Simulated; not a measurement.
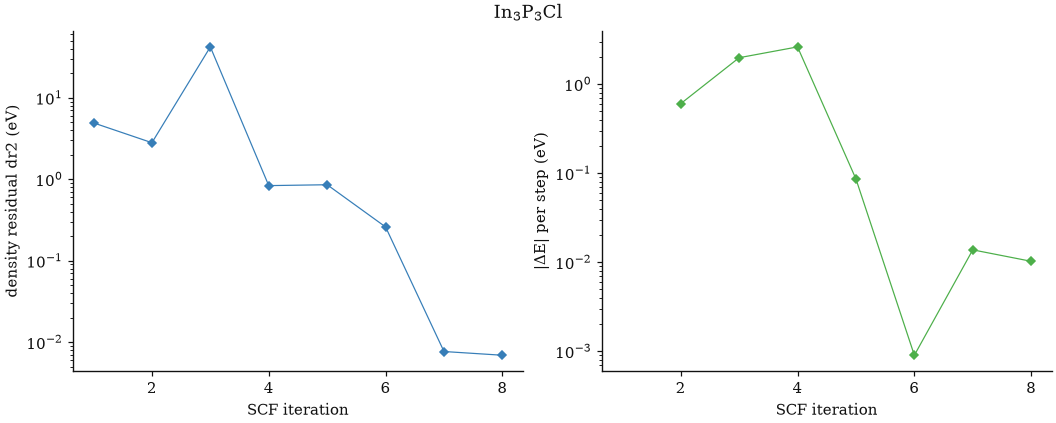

The plot shows the SCF iterations of a calculation: density residual dr2, step-to-step change of the Harris–Foulkes energy.

In₃P₃Cl (slab, 7 atoms in the cell), run with an electronic-structure code.

```
crystal:
  lattice:
    - [4.156502406, 0.0, 0.0]
    - [-2.078251203, 3.5996366745, 0.0]
    - [0.0, 0.0, 26.635982507]
  atoms:
    - { symbol: P, position: [0.0, 0.0, 0.3191171941] }
    - { symbol: In, position: [0.3333333333, 0.6666666667, 0.35097044] }
    - { symbol: P, position: [0.3333333333, 0.6666666667, 0.4465301778] }
    - { symbol: In, position: [0.6666666667, 0.3333333333, 0.4758313398] }
    - { symbol: P, position: [0.6666666667, 0.3333333333, 0.5758478243] }
    - { symbol: In, position: [0.0, 0.0, 0.6037862226] }
    - { symbol: Cl, position: [0.0, 0.0, 0.691429659], spin: 1.0, spin_axis: [0, 0, 1] }
basis:
  ecutwfc: 420
kpoints:
  mp_grid: { grid: [7, 7, 1] }
hamiltonian:
  xc: pbesol
  pseudopotentials: { kind: paw_fr }
scf:
  occupations: { method: gaussian, width: 0.05 }
output:
  forces: true
  eigenvalues: true
magnetization:
  noncollinear: true
  spin_orbit: true
efield:
  axis: 3
  dipole_correction: true
  ramp_width: 0.04
```

Command:
```bash
dft run input.yaml --threads 2 --pin off --max-ram 5120MiB --backend cpu --events-out ev --progress --plain --runs-dir out
```

Q: How did this run end?

A: It was still iterating, at step 8, when the time limit ended it. The residual first shoots up to about 40 at step 3. It is still falling at the last step (down to 7 × 10⁻³).

Q: What is the residual at the start and at the end?

A: It starts near 5 and ends near 7 × 10⁻³ eV.

Time and hardware: the run behind this (7 atoms in its input) was stopped at its time limit after 69 s of wall time on 2 threads of AMD EPYC 9R45 (Zen 5), with a peak memory of 3 GiB. The host was shared, so the time is rough. The program was a development build.
